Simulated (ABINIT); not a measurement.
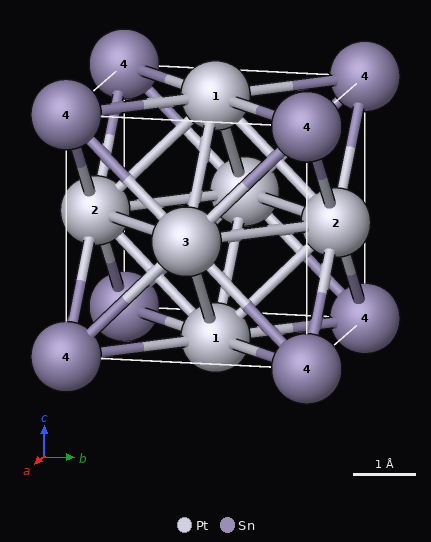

The input geometry (ball-and-stick view of the cell of the calculation, seen slightly off an axis; atoms are numbered from 1 in the order of the input). An atom can appear more than once, as a periodic image.

**Positron calculation, with input and output: SnPt₃ (part 1 of 2)**

The run: positron calculation of SnPt₃ (Pm-3m, 4 atoms in the cell). Method and program: Kohn-Sham DFT of a periodic cell, LDA, JTH PAW LDA v2.0, no spin polarisation (ABINIT 10.8.3).

The structure derives from an entry of the Crystallography Open Database.

Input file:
```
# Datasets
ndtset 2

# Pseudopotentials
pp_dirpath "./"
pseudos "Pt.LDA_PW-JTH.xml, Sn.LDA_PW-JTH.xml"

# Structure
structure "poscar:POSCAR"
natom 4

# Plane-wave basis
ecut 22.0
pawecutdg 44.0

# Exchange and correlation
ixc 7

# SCF cycle
nstep 80

# Output
iomode 3
prteig 0
prtebands 0
prtwf 0

# Dataset 1: electrons
kptopt1 1
ngkpt1 5 5 5
nshiftk1 1
shiftk1 0.0 0.0 0.0
nband1 27
occopt1 6
tsmear1 0.1 eV
tolvrs1 1.0e-10
prtden1 1

# Dataset 2: positron in the electrons' density
positron2 1
ixcpositron2 11
getden2 1
kptopt2 0
nkpt2 1
kpt2 0.0 0.0 0.0
nband2 1
occopt2 2
occ2 1.0
posocc2 1.0
toldfe2 1.0e-7
nline2 10
nnsclo2 2
optforces2 0
optstress2 0
prtden2 0
```

File POSCAR:
```
SnPt3
1.0
    4.0000000000      0.0000000000      0.0000000000
    0.0000000000      4.0000000000      0.0000000000
    0.0000000000      0.0000000000      4.0000000000
Pt Sn
3 1
Direct
    0.5000000000      0.5000000000      0.0000000000  Pt
    0.5000000000      0.0000000000      0.5000000000  Pt
    0.0000000000      0.5000000000      0.5000000000  Pt
    0.0000000000      0.0000000000      0.0000000000  Sn
```

Machine: 1 thread of Arm Neoverse V1, 112 GiB of memory available, shared host.

Launch command:
```bash
abinit run.abi > log 2>&1
```

What the program printed:
```
.Version 10.8.3 of ABINIT
 DATASET    1 : space group Pm -3 m (#221); Bravais cP (primitive cubic)
================================================================================
 Values of the parameters that define the memory need for DATASET  1.
     intxc =       0    ionmov =       0      iscf =      17    lmnmax =      18
     lnmax =       6     mgfft =      32  mpssoang =       3    mqgrid =    3001
     natom =       4  nloc_mem =       2    nspden =       1   nspinor =       1
    nsppol =       1      nsym =      48    n1xccc =       1    ntypat =       2
    occopt =       6   xclevel =       1
       mpw =        2158          nfft =       32768          nkpt =          10
 PAW method is used; the additional fine FFT grid is defined by:
   mgfftf=        48    nfftf =    110592
================================================================================
================================================================================

 DATASET    2 : space group Pm -3 m (#221); Bravais cP (primitive cubic)
================================================================================
 Values of the parameters that define the memory need for DATASET  2.
     intxc =       0    ionmov =       0      iscf =      17    lmnmax =      18
     lnmax =       6     mgfft =      32  mpssoang =       3    mqgrid =    3001
     natom =       4  nloc_mem =       2    nspden =       1   nspinor =       1
    nsppol =       1      nsym =      48    n1xccc =       1    ntypat =       2
    occopt =       2   xclevel =       1
       mpw =        1052          nfft =       32768          nkpt =           1
 PAW method is used; the additional fine FFT grid is defined by:
   mgfftf=        48    nfftf =    110592
================================================================================
================================================================================

--------------------------------------------------------------------------------
------------- Echo of variables that govern the present computation ------------
--------------------------------------------------------------------------------
 -outvars: echo values of preprocessed input variables --------
            acell      1.0000000000E+00  1.0000000000E+00  1.0000000000E+00 Bohr
              amu      1.95080000E+02  1.18710000E+02
             ecut      2.20000000E+01 Hartree
           getden1          0
           getden2          1
              ixc           7
      ixcpositron1          1
      ixcpositron2         11
           jdtset        1    2
           kptopt1          1
           kptopt2          0
         kptrlatt        5    0    0      0    5    0      0    0    5
          kptrlen1     3.77945225E+01
          kptrlen2     3.00000000E+01
            natom           4
            nband1         27
            nband2          1
           ndtset           2
            ngfft          32      32      32
          ngfftdg          48      48      48
             nkpt1         10
             nkpt2          1
            nline1          4
            nline2         10
           nnsclo1          0
           nnsclo2          2
            nstep          80
             nsym          48
           ntypat           2
           occopt1          6
           occopt2          2
        optforces1          2
        optforces2          0
        optstress1          1
        optstress2          0
        pawecutdg      4.40000000E+01 Hartree
         positron1          0
         positron2          1
           prtden1          1
           prtden2          0
        prtebands           0
           prteig           0
            prtwf           0
            rprim      7.5589045036E+00  0.0000000000E+00  0.0000000000E+00
                       0.0000000000E+00  7.5589045036E+00  0.0000000000E+00
                       0.0000000000E+00  0.0000000000E+00  7.5589045036E+00
           shiftk1     0.00000000E+00  0.00000000E+00  0.00000000E+00
           shiftk2     5.00000000E-01  5.00000000E-01  5.00000000E-01
          spgroup         221
           toldfe1     0.00000000E+00 Hartree
           toldfe2     1.00000000E-07 Hartree
           tolvrs1     1.00000000E-10
           tolvrs2     0.00000000E+00
           tsmear1     3.67493222E-03 Hartree
           tsmear2     1.00000000E-02 Hartree
            typat      1  1  1  2
           useylm           1
           xangst      2.0000000000E+00  2.0000000000E+00  0.0000000000E+00
                       2.0000000000E+00  0.0000000000E+00  2.0000000000E+00
                       0.0000000000E+00  2.0000000000E+00  2.0000000000E+00
                       0.0000000000E+00  0.0000000000E+00  0.0000000000E+00
            xcart      3.7794522518E+00  3.7794522518E+00  0.0000000000E+00
                       3.7794522518E+00  0.0000000000E+00  3.7794522518E+00
                       0.0000000000E+00  3.7794522518E+00  3.7794522518E+00
                       0.0000000000E+00  0.0000000000E+00  0.0000000000E+00
             xred      5.0000000000E-01  5.0000000000E-01  0.0000000000E+00
                       5.0000000000E-01  0.0000000000E+00  5.0000000000E-01
                       0.0000000000E+00  5.0000000000E-01  5.0000000000E-01
                       0.0000000000E+00  0.0000000000E+00  0.0000000000E+00
            znucl       78.00000   50.00000

================================================================================

 chkinp: Checking input parameters for consistency, jdtset=   1.

 chkinp: Checking input parameters for consistency, jdtset=   2.

================================================================================
== DATASET  1 ==================================================================

--- !DatasetInfo
iteration_state: {dtset: 1, }
dimensions: {natom: 4, nkpt: 10, mband: 27, nsppol: 1, nspinor: 1, nspden: 1, mpw: 2158, }
cutoff_energies: {ecut:  22.0, pawecutdg:  44.0, }
electrons: {nelect:   4.40000000E+01, charge:   0.00000000E+00, occopt:   6.00000000E+00, tsmear:   3.67493222E-03, }
meta: {optdriver: 0, ionmov: 0, optcell: 0, iscf: 17, paral_kgb: 0, }
...

 Exchange-correlation functional for the present dataset will be:
  LDA: Perdew-Wang 92 LSD fit to Ceperley-Alder data - ixc=7
  J.P.Perdew and Y.Wang, PRB 45, 13244 (1992)

 Real(R)+Recip(G) space primitive vectors, cartesian coordinates (Bohr,Bohr^-1):
 R(1)=  7.5589045  0.0000000  0.0000000  G(1)=  0.1322943  0.0000000  0.0000000
 R(2)=  0.0000000  7.5589045  0.0000000  G(2)=  0.0000000  0.1322943  0.0000000
 R(3)=  0.0000000  0.0000000  7.5589045  G(3)=  0.0000000  0.0000000  0.1322943
 Unit cell volume ucvol=  4.3189341E+02 bohr^3
 Angles (23,13,12)=  9.00000000E+01  9.00000000E+01  9.00000000E+01 degrees

 Coarse grid specifications (used for wave-functions):

 getcut: wavevector=  0.0000  0.0000  0.0000  ngfft=  32  32  32
         ecut(hartree)=     22.000   => boxcut(ratio)=   2.00500

 Fine grid specifications (used for densities):

 getcut: wavevector=  0.0000  0.0000  0.0000  ngfft=  48  48  48
         ecut(hartree)=     44.000   => boxcut(ratio)=   2.12663

--- Pseudopotential description ------------------------------------------------
- pspini: atom type   1  psp file is ./Pt.LDA_PW-JTH.xml
 Pseudopotential format is: paw10
 basis_size (lnmax)=  6 (lmn_size= 18), orbitals=   0   0   1   1   2   2
 Spheres core radius: rc_sph= 2.51621648
 Shapefunction is SIN type: shapef(r)=[sin(pi*r/rshp)/(pi*r/rshp)]**2
 Radius for shape functions =  2.25451594
 Compensation charge density is not taken into account in XC energy/potential

- pspini: atom type   2  psp file is ./Sn.LDA_PW-JTH.xml
 Pseudopotential format is: paw10
 basis_size (lnmax)=  6 (lmn_size= 18), orbitals=   0   0   1   1   2   2
 Spheres core radius: rc_sph= 2.51086398
 Shapefunction is BESSEL type: shapef(r,l)=aa(1,l)*jl(q(1,l)*r)+aa(2,l)*jl(q(2,l)*r)
 Radius for shape functions =  1.40702157
 Compensation charge density is not taken into account in XC energy/potential

   5.13496227E+03                                ecore*ucvol(ha*bohr**3)
--------------------------------------------------------------------------------

================================================================================

--- !BeginCycle
iteration_state: {dtset: 1, }
solver: {iscf: 17, nstep: 80, nline: 4, wfoptalg: 10, }
tolerances: {tolvrs: 1.00E-10, }
...

     iter   Etot(hartree)      deltaE(h)  residm     nres2
 ETOT  1  -151.11757765068    -1.511E+02 1.860E-01 2.855E+01
 ETOT  2  -151.57432288979    -4.567E-01 2.949E-02 1.200E+01
 ETOT  3  -151.49502948772     7.929E-02 8.711E-03 2.068E+00
 ETOT  4  -151.49822115747    -3.192E-03 9.022E-03 1.009E+00
 ETOT  5  -151.49538745084     2.834E-03 2.790E-03 2.565E-01
 ETOT  6  -151.49511598781     2.715E-04 2.528E-03 3.379E-02
 ETOT  7  -151.49525926144    -1.433E-04 8.501E-04 1.429E-02
 ETOT  8  -151.49529230653    -3.305E-05 1.156E-03 2.883E-04
 ETOT  9  -151.49532273337    -3.043E-05 5.267E-04 2.653E-04
 ETOT 10  -151.49532869320    -5.960E-06 6.989E-04 3.268E-04
 ETOT 11  -151.49533069611    -2.003E-06 3.229E-04 3.031E-04
 ETOT 12  -151.49533136123    -6.651E-07 4.082E-04 4.073E-04
 ETOT 13  -151.49533172294    -3.617E-07 1.921E-04 4.684E-04
 ETOT 14  -151.49532992024     1.803E-06 2.305E-04 6.683E-05
 ETOT 15  -151.49534776762    -1.785E-05 1.100E-04 4.044E-03
 ETOT 16  -151.49534062303     7.145E-06 1.418E-04 2.676E-03
 ETOT 17  -151.49532850641     1.212E-05 6.757E-05 3.463E-06
 ETOT 18  -151.49533141881    -2.912E-06 7.963E-05 3.617E-04
 ETOT 19  -151.49533113962     2.792E-07 3.841E-05 2.711E-04
 ETOT 20  -151.49533014504     9.946E-07 4.476E-05 5.056E-05
 ETOT 21  -151.49533017983    -3.479E-08 2.170E-05 2.389E-05
 ETOT 22  -151.49533014642     3.340E-08 2.465E-05 1.134E-05
 ETOT 23  -151.49533013551     1.092E-08 1.186E-05 4.397E-06
 ETOT 24  -151.49533012557     9.939E-09 1.333E-05 1.131E-06
 ETOT 25  -151.49533012567    -1.002E-10 6.415E-06 2.358E-07
 ETOT 26  -151.49533012602    -3.548E-10 7.150E-06 3.581E-08
 ETOT 27  -151.49533012594     8.126E-11 3.630E-06 3.484E-09
 ETOT 28  -151.49533012595    -1.251E-11 5.480E-06 5.392E-09
 ETOT 29  -151.49533012595    -1.108E-12 2.274E-06 2.103E-09
 ETOT 30  -151.49533012595     6.139E-12 4.768E-06 4.498E-10
 ETOT 31  -151.49533012595     7.674E-13 1.751E-06 2.487E-12

 At SCF step   31       nres2   =  2.49E-12 < tolvrs=  1.00E-10 =>converged.

 Cartesian components of stress tensor (hartree/bohr^3)
  sigma(1 1)=  1.36488749E-04  sigma(3 2)=  0.00000000E+00
  sigma(2 2)=  1.36488749E-04  sigma(3 1)=  0.00000000E+00
  sigma(3 3)=  1.36488749E-04  sigma(2 1)=  0.00000000E+00

--- !ResultsGS
iteration_state: {dtset: 1, }
comment   : Summary of ground state results
lattice_vectors:
- [  7.5589045,   0.0000000,   0.0000000, ]
- [  0.0000000,   7.5589045,   0.0000000, ]
- [  0.0000000,   0.0000000,   7.5589045, ]
lattice_lengths: [   7.55890,    7.55890,    7.55890, ]
lattice_angles: [ 90.000,  90.000,  90.000, ] # degrees, (23, 13, 12)
lattice_volume:   4.3189341E+02
convergence: {deltae:  7.674E-13, res2:  2.487E-12, residm:  1.751E-06, diffor: null, }
etotal    :  -1.51495330E+02
entropy   :   0.00000000E+00
fermie    :   3.59458297E-01
cartesian_stress_tensor: # hartree/bohr^3
- [  1.36488749E-04,   0.00000000E+00,   0.00000000E+00, ]
- [  0.00000000E+00,   1.36488749E-04,   0.00000000E+00, ]
- [  0.00000000E+00,   0.00000000E+00,   1.36488749E-04, ]
pressure_GPa:  -4.0156E+00
xred      :
- [  5.0000E-01,   5.0000E-01,   0.0000E+00, Pt]
- [  5.0000E-01,   0.0000E+00,   5.0000E-01, Pt]
- [  0.0000E+00,   5.0000E-01,   5.0000E-01, Pt]
- [  0.0000E+00,   0.0000E+00,   0.0000E+00, Sn]
cartesian_forces: # hartree/bohr
- [ -0.00000000E+00,  -0.00000000E+00,  -0.00000000E+00, ]
- [ -0.00000000E+00,  -0.00000000E+00,  -0.00000000E+00, ]
- [ -0.00000000E+00,  -0.00000000E+00,  -0.00000000E+00, ]
- [ -0.00000000E+00,  -0.00000000E+00,  -0.00000000E+00, ]
force_length_stats: {min:   0.00000000E+00, max:   0.00000000E+00, mean:   0.00000000E+00, }
...

 Integrated electronic density in atomic spheres:
 ------------------------------------------------
 Atom  Sphere_radius  Integrated_density
    1        2.51622          8.65971801
    2        2.51622          8.65971801
    3        2.51622          8.65971801
    4        2.51086         12.05837041

================================================================================

 ----iterations are completed or convergence reached----
```

Cost: the ABINIT run behind this (4 atoms in its input) took 58 s of wall time on one thread of Arm Neoverse V1. The machine was shared with other jobs, which can slow a run.
